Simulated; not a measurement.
# Lattice vibrations of MgS along high-symmetry lines

Niningerite (MgS) in the cubic space group Fm3̄m, a = 5.182 Å. The phonons were computed with PBEsol from force constants that density-functional perturbation theory gave on 4 × 4 × 4 wavevectors (a plane-wave cutoff of 420 eV and 8 × 8 × 8 k-points), at the computed lattice constants. The density of states beside it is slightly smoothed.

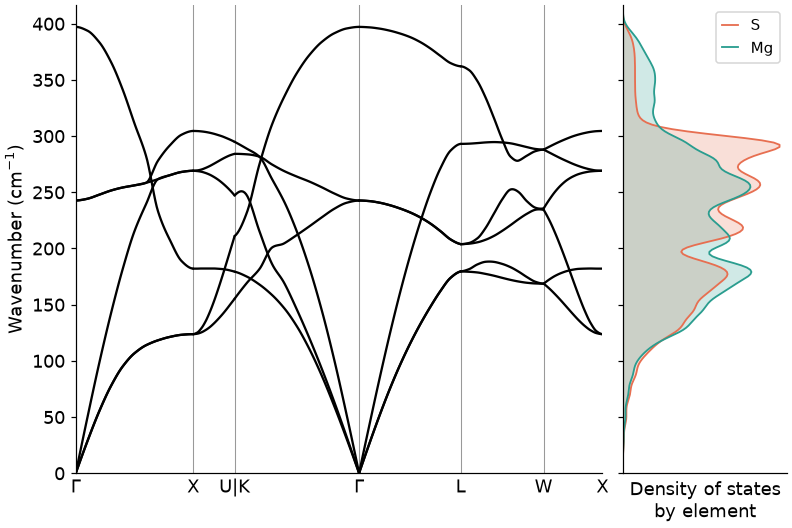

On the lines shown the spectrum ends at 397 cm⁻¹, at Γ. Along Γ–X, for example, the two lowest branches coincide: they are the transverse acoustic pair, which reaches 124 cm⁻¹ at X. With these modes the heat capacity at 300 K is 90 % of the Dulong–Petit value. Close to Γ the long-range electric field of the longitudinal optical vibrations matters: towards X the highest mode starts at 397 cm⁻¹, while without that field no zone-centre mode would lie above 243 cm⁻¹.

| point | frequencies (cm⁻¹) |
| --- | --- |
| Γ | 0.0 (3×), 243 (2×), 397 |
| X | 124 (2×), 182, 269 (2×), 304 |
| U, K | 155, 179, 211, 247, 284, 295 |
| L | 180 (2×), 204 (2×), 293, 362 |
| W | 169 (2×), 234, 236, 288 (2×) |

Measured cost: 55 s on 4 threads of Arm Neoverse V1, shared host (DFPT phonons, PBEsol, MgS, 2 atoms, k-mesh 8×8×8, cutoff 420 eV, q-mesh 4×4×4).
